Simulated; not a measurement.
# The antisite P_B in BP (F-43m) at charge +1, part 2 of 2

How does the lattice of BP (F-43m) respond to P_B at charge +1, and which states lie at the filling edge? The model is a cell of 54 host atoms with 1 B taken out and 1 P put in.

Plane-wave PAW DFT, r2SCAN; relaxation and single points of a defect supercell at fixed charge in a uniform background.

So far: The starting structure; Relaxing the atoms, r2SCAN.

## Step 2: Relaxing the atoms, r2SCAN (continued)

Level of this step: plane-wave PAW DFT, r2SCAN; relaxation of all atoms of a defect supercell at fixed charge in a uniform background.

Relaxation path:

```tsv
step	energy less that of the first step (eV)	largest force component (eV/Å)
1	0.0000	4.0254
2	-3.0243	1.1874
3	-3.3959	0.3451
4	-3.3917	0.2893
5	-3.4059	0.0229
6	-3.4060	0.0099
```

Relaxation step 4 was tried and not accepted.

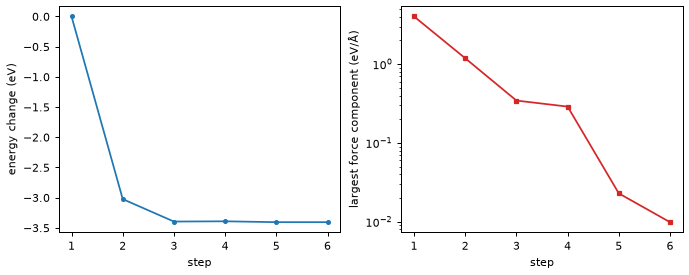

Energy and largest force along the relaxation.

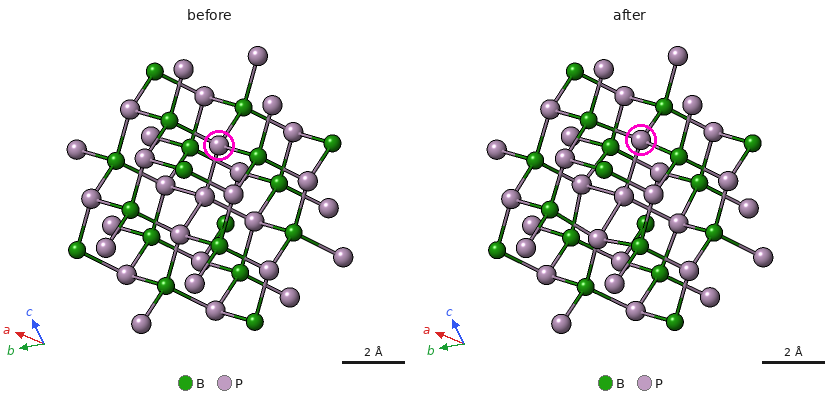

Before and after: the atoms that start within 5 Å of the centre. P24, which moves most, is ringed if it is among them.

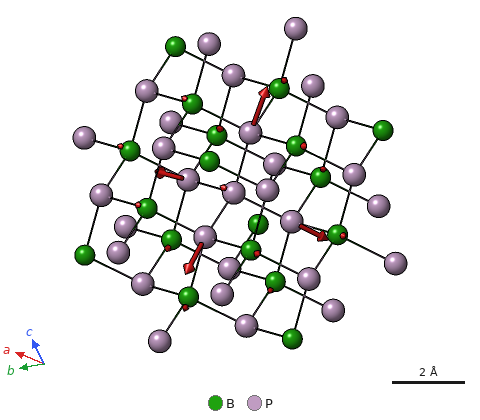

Displacements in the relaxation from the typed sites near the centre, exaggerated, the mean shift taken out; the longest in the cell stands for 0.21 Å.

The atoms that moved most (Å, from the sites as typed, ahead of the random displacement, the mean shift of all atoms taken out):

```tsv
atom	dx	dy	dz	length
P24	0.115	0.115	-0.133	0.210
P40	-0.133	0.114	0.115	0.210
P28	0.114	-0.133	0.114	0.209
P22	-0.094	-0.094	-0.094	0.162
P47	0.020	0.020	0.020	0.035
B25	0.021	-0.015	-0.022	0.034
B9	-0.022	-0.015	0.021	0.034
B51	-0.015	-0.022	0.021	0.034
```

The largest force component ends at 0.0099 eV/Å, within the tolerance of 0.02 eV/Å. The energy fell by 3.41 eV, counted from the randomly displaced start.

Neighbours of P47 at the end:

```tsv
atom	distance (Å)
P22	2.162
P28	2.162
P40	2.162
P24	2.163
B11	3.206
B53	3.206
B43	3.206
B5	3.239
B9	3.239
B51	3.239
B37	3.239
B35	3.239
B25	3.239
B41	3.256
B45	3.256
B29	3.256
```

## Step 3: Single point on the relaxed structure

This run also reports how far each state near the gap is spread, and the spin density at the nuclei.

Contents of qp1_M1.point/input.yaml:

```yaml
crystal:
  checkpoint: "../qp1_M1.relax.run"
  host: checkpoint
total_charge: 1
basis:
  ecutwfc: 500
  xc_grid: 2
hamiltonian:
  xc: r2scan
kpoints:
  mp_grid: { grid: [2, 2, 2], shift: [0.5, 0.5, 0.5] }
magnetization:
  spin_polarized: true
  initial_magnetization: 1
  spin_locking: { lock_magnetization: hard }
scf:
  occupations: { method: fixed }
  max_iter: 60
output:
  forces: true
  eigenvalues: true
  charged_corrections:
    epsilon: 9.31
    static_epsilon: 9.42
    defect_position: [0.666667, 0.333333, 0.666667]
  eigenstates: { localisation: true }
  populations: true
  efg: {}
checkpoint:
  read: "../qp1_M1.relax.run"
  write: "../qp1_M1.point.run"
  compress: false
  write_wavefunctions: false
  write_every: 100000
```

The run is started by

```sh
> dft run input.yaml --threads 4 --pin off --max-ram 7536MiB --backend cpu --events-out ev --progress --plain --runs-dir out
```

Numbers of over 12 decimals in the logs are rounded to 6 here.

The log of the run:

```text
[...]
Warning: at least one further symmetry operation maps every atom of the structure, as the run holds it, onto an atom to within 3.10e-5 (fractional), and is not used: no operation is sought that the atoms, as the run holds them, miss by more than 2.00e-5, [...]
[...]
crystal.checkpoint: the structure is that of <dir>, a `relax` run, at its step 6: its result, under r2scan at a charge of 1 e; 54 atoms read, 0 with a starting moment; crystal.structure_sha256 for this input is
[...]
Crystal: 54 atoms, lattice volume = 630.197 Å³
Basis set: ecut = 500 eV, 16049 PW (Γ), exchange–correlation on 144×144×144 points (8 copies of the dense FFT grid, shifted against one another)
Bands: 163, of which v1, the nominal top of the filled ones, is band 109 counted from 1 (108 counted from 0)
Symmetry: 1 space group operations
[...]
k-points: 4 of 8 (time reversal used)
[...]
Stability of the state it starts from, as read at its close in the collinear treatment: not read, because the mixer in use, unlike msr1, does not test its closes by its own steps (another_mixer); its run was given moments
Starting moments: Σ|m| = 1 μB on 54 of 54 sites; this step starts from the density that it was given
[...]
SCF iter   1: F=—  HF=-25360.031954 eV  |F-HF|=—  |Δ(HF+E_count)|=         —  Δρ=2.94e-7 (↑2.94e-7 ↓2.94e-7)  dr2=2.14e-9  dr2_τ=8.14e-12  dr2_m=4.20e-12  M=1.000 μB ∫|m|=1.052 μB  β_m=1.20  ethr=3.18e-12  ⟨swp⟩=3.0  Hψ=3057  notcnv=0
[...]
SCF iter   2: F=-25360.031954 eV  HF=-25360.031954 eV  |F-HF|=1.67e-10  |Δ(HF+E_count)|=  1.89e-10  Δρ=2.25e-7 (↑2.24e-7 ↓2.25e-7)  dr2=1.29e-9  dr2_τ=4.51e-12  dr2_m=9.65e-14  M=1.000 μB ∫|m|=1.052 μB  ethr=1.00e-12  ⟨swp⟩=1.0  Hψ=1336  notcnv=0
SCF 1 converged in 2 iterations: F = -25360.031954 eV  dr2 = 1.29e-9
[...]
this state was not tested for a lower state beside it, because the mixer in use, unlike msr1, does not test its closes by its own steps (another_mixer; see scf.mixing.algorithm and scf.lower_state_search)
SCF converged after 2 iterations
Magnetization: 1.0000 μB (109.0000 up, 108.0000 down)
Absolute magnetization: 1.0548 μB (∫|ρ↑−ρ↓|, with the PAW one-centre terms)
[...]
Per-site moments (μB) at R_I (Å): [(0.0027769, 0.808366), (0.0070062, 0.804724), (0.00232908, 0.808321), [... 51 left out ...]
Free energy (F): -25360.031954 eV
[...]
Internal energy: -25360.031954 eV  (E = F + TS)
E sigma→0 (E₀):  -25360.031954 eV
Fermi energy:    10.725427 (↑ 10.725427, ↓ 9.133892) eV
[...]
--- Forces (eV/Å), atoms counted from 1 ---
  atom   1  B     -0.00065667     0.00072774    -0.00034080
  atom   2  P     -0.00025774     0.00091673     0.00075843
  [... 8 atoms left out ...]
  atom  11  B      0.00046886    -0.00078794     0.00033418
  [... 10 atoms left out ...]
  atom  22  P      0.00478086     0.00859620     0.00274876
  [... 1 atom left out ...]
  atom  24  P     -0.00396320    -0.00233698     0.00022754
  [... 3 atoms left out ...]
  atom  28  P      0.00393609    -0.00249085     0.00272643
  atom  29  B      0.00032770    -0.00107951    -0.00024707
  [... 7 atoms left out ...]
  atom  37  B      0.00104626    -0.00008020    -0.00044994
  [... 2 atoms left out ...]
  atom  40  P     -0.00341660     0.00275554     0.00006441
  atom  41  B     -0.00077970    -0.00024238    -0.00076856
  [... 1 atom left out ...]
  atom  43  B      0.00047124    -0.00012833     0.00064898
  [... 3 atoms left out ...]
  atom  47  P     -0.00312854    -0.00402659    -0.00988533
  [... 7 atoms left out ...]
  max |Σ_I F_I| component: 1.28e-3 eV/Å
--- PAW observables at the nuclei: V_zz in 10²¹ V/m², potentials from the cell's mean, atoms counted from 1 ---
  [... 20 lines on atoms farther from the defect left out ...]
  atom  11  B  V_zz =    +0.330475   η = 0.2191   by run symmetry: allowed
            electrostatic potential = -325.979772 V   contact ρ = 484.762577 e/Å³   contact ρ_s (e/Å³): all electrons +0.093198, valence +0.086100
  [... 20 lines on atoms farther from the defect left out ...]
  atom  22  P  V_zz =    +8.876842   η = 0.0004   by run symmetry: allowed
[...]
atom  24  P  V_zz =    +8.186127   η = 0.0808   by run symmetry: allowed
[...]
atom  28  P  V_zz =    +8.178225   η = 0.0811   by run symmetry: allowed
[...]
atom  29  B  V_zz =    +0.324503   η = 0.3851   by run symmetry: allowed
[...]
atom  37  B  V_zz =    +0.273374   η = 0.1720   by run symmetry: allowed
[...]
atom  40  P  V_zz =    +8.180228   η = 0.0809   by run symmetry: allowed
[...]
atom  41  B  V_zz =    +0.324480   η = 0.3853   by run symmetry: allowed
[...]
atom  43  B  V_zz =    +0.330070   η = 0.2193   by run symmetry: allowed
[...]
atom  47  P  V_zz =    +0.509920   η = 0.0028   by run symmetry: allowed
[...]
--- Charged-cell corrections in eV (Makov–Payne, q = +1.000 e, ε = 9.310 of the electrons, 9.420 with the ions) ---
[...]
E_corr1          = +0.260527  (monopole, q²α_M/2εL)
  F Makov-Payne    = n/a  (the rows are of the electrons' constant alone; dft place-levels tells what screens the charge)
[...]
--- Band table (eV; the first three rows and the last of 8) ---
[...]
[... further k-points left out ...]
--- Löwdin populations: 54 sites ---
  site symbol       q [e]    m [muB]
     0      B      3.6859     0.0084
     1      P      4.2227     0.0188
  [... 8 atoms left out ...]
    10      B      3.6926     0.0125
  [... 10 atoms left out ...]
    21      P      4.2860     0.0190
  [... 1 atom left out ...]
    23      P      4.2881     0.0821
  [... 3 atoms left out ...]
    27      P      4.2882     0.0817
    28      B      3.6905     0.0089
  [... 7 atoms left out ...]
    36      B      3.6971     0.0100
  [... 2 atoms left out ...]
    39      P      4.2881     0.0818
    40      B      3.6904     0.0089
  [... 1 atom left out ...]
    42      B      3.6927     0.0125
  [... 3 atoms left out ...]
    46      P      4.6819     0.1263
  [... 7 atoms left out ...]
  spilling = 0.009409 (of n_electrons = 217.000000)
```

Run time: 60 s. Hardware: 4 threads of Arm Neoverse V1, shared host; peak memory 3 GiB.

States next to the filling edge at the first k-point, on the run's own zero (eigenstates.tsv). The participation number counts the atoms that a state is spread over, of 54; bands count from 0.

```tsv
spin	band	energy (eV)	occupation	participation	largest share on	share
down	102	7.854	1.00	46.7	P6	0.03
down	103	8.188	1.00	52.7	B3	0.02
down	104	8.188	1.00	52.7	B33	0.03
down	105	8.380	1.00	50.8	B21	0.03
down	106	9.134	1.00	52.0	B1	0.03
down	107	9.134	1.00	52.0	B31	0.03
down	108	10.734	0.00	26.5	P47	0.09
down	109	11.017	0.00	31.2	P47	0.11
down	110	11.017	0.00	31.3	P47	0.11
down	111	11.242	0.00	27.0	P47	0.12
down	112	11.414	0.00	43.8	P24	0.05
up	103	8.177	1.00	52.7	B3	0.03
up	104	8.177	1.00	52.7	B33	0.03
up	105	8.358	1.00	50.7	B21	0.03
up	106	9.123	1.00	52.0	B1	0.03
up	107	9.123	1.00	52.0	B31	0.03
up	108	10.490	1.00	19.8	P47	0.12
up	109	10.922	0.00	26.9	P47	0.12
up	110	10.923	0.00	27.0	P47	0.12
up	111	11.135	0.00	26.2	P47	0.12
up	112	11.362	0.00	43.8	P24	0.05
up	113	11.362	0.00	43.8	P28	0.05
```

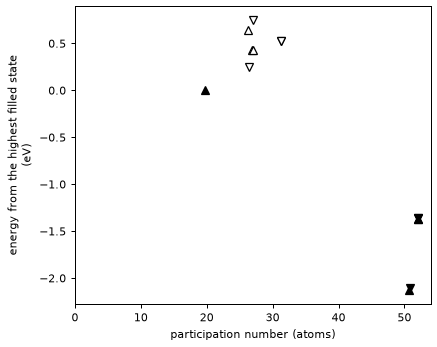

States next to the filling edge at the first k-point: energy against spread. Filled marks are occupied, open marks empty; triangles up and down are the spins.

Under r2SCAN at the first k-point of a 2×2×2 shifted mesh, the highest filled state is spin up, spread over 20 of 54 atoms, and the lowest empty one, 0.24 eV above it, is spin down, spread over 26 of 54 atoms.

Valence electrons by atom (Löwdin), nearest atoms first, with the excess over far atoms of the same element, which can also hold differences between inequivalent host sites (the log counts sites from 0):

```tsv
atom	distance from the centre (Å)	electrons	excess
P47	0.03	4.682	0.455
P22	2.13	4.286	0.059
P24	2.17	4.288	0.062
P40	2.17	4.288	0.062
P28	2.18	4.288	0.062
B41	3.23	3.690	0.007
B43	3.23	3.693	0.009
B11	3.23	3.693	0.009
```

The largest moments in the atoms' spheres: P47 0.06, P24 0.03, P40 0.03, P28 0.03, P2 0.01, P32 0.01 μB.

Contact couplings A = (2/3) μ0 ge μB gN μN ρs / (2S h), for each element's most abundant magnetic isotope:

```tsv
atom	isotope	distance from the centre (Å)	contact spin density (e/Å³)	A (MHz)
P47	31P	0.03	3.59	962.2
P24	31P	2.17	0.505	135.5
P40	31P	2.17	0.503	135.0
P28	31P	2.18	0.502	134.8
P2	31P	4.94	0.316	84.8
P32	31P	4.94	0.315	84.6
P16	31P	4.94	0.314	84.4
P44	31P	3.77	0.198	53.0
P12	31P	3.77	0.198	53.0
P54	31P	3.76	0.198	53.0
```

From the caveats of place-levels on the r2SCAN run of this state at a 2×2×2 shifted mesh, each cut to its opening words:

- charge +1 (1 μB): it parts from the run at its places by a charge that spreads by about 2.2 Å along one vector (1.4 Å or more is wide), by its potential at epsilon 9.31, taken [...]
- charge +1 (1 μB): its alignment with the host at atomic sites is doubtful: the mean over the far sites moves by -0.1155 eV from their farther parts to their nearer, more than [...]
- charge +1 (1 μB): flagged: stability check not made

## Step 4: Summary of results

```json
{
 "charge": "+1",
 "total moment": "1.00 μB, locked in the input",
 "energy gained in the first finished relaxation of this state as set up": "3.41 eV, from the randomly displaced start",
 "largest displacement from the ideal sites": "0.21 Å",
 "neighbours of P47": "P 2.16, P 2.16, P 2.16, P 2.16, B 3.21, B 3.21, B 3.21, B 3.24, B 3.24, B 3.24, B 3.24, B 3.24, B 3.24, B 3.26 Å",
 "move of P47 off its site": "0.03 Å",
 "highest filled state at the first k-point": "spin up, spread over 20 of 54 atoms",
 "lowest empty state at the first k-point": "0.24 eV above it, spin down, spread over 26 of 54 atoms"
}
```

At charge +1 the cell relaxes by 3.41 eV from its start (a figure that depends in part on that start) in its first finished relaxation; after the last one (r2SCAN) atoms stand up to 0.21 Å from the ideal sites; at the first k-point the highest filled state is spread over 20 of 54 atoms and the lowest empty one lies 0.24 eV above it. place-levels (r2SCAN) holds charge +1 at 1 μB, and puts (+2/+1) at 0.61 eV and (+1/0) at 1.10 eV above the valence top, with a gap of 1.41 eV. The energy fell by 3.406 eV from the randomly displaced start; against the sites as typed, P24 ends farthest off, by 0.21 Å, once the mean shift is taken out. Against a neutral run at the same places, place-levels reads the difference in charge as wide (2.25 Å where it is widest against the cell, wide from 1.36 Å); the carrier so read can be that of either run. Under r2SCAN the spin or a carrier reads as spread out; as far as it is, those hyperfine couplings shrink as the cell grows and aren't those of a centre alone. What this leaves open: r2SCAN makes the gap too small and tends to spread out bound carriers.

[Logs are printed without paths, hosts, clocks, repeated set-up lines and the standing remarks that a program may print on its own settings, such as how far it seeks lower states.]

[Hosts, paths, dates, database ids (printed as entryN), source tags and the programs' standing remarks are cut or masked in the printed files.]

[A defect's name tells the site on which it was built; relaxed atoms can leave that site.]

[For some hosts the program warned that the k-mesh of the response run may be too coarse for force constants and the static dielectric constant; such warnings are not shown here.]
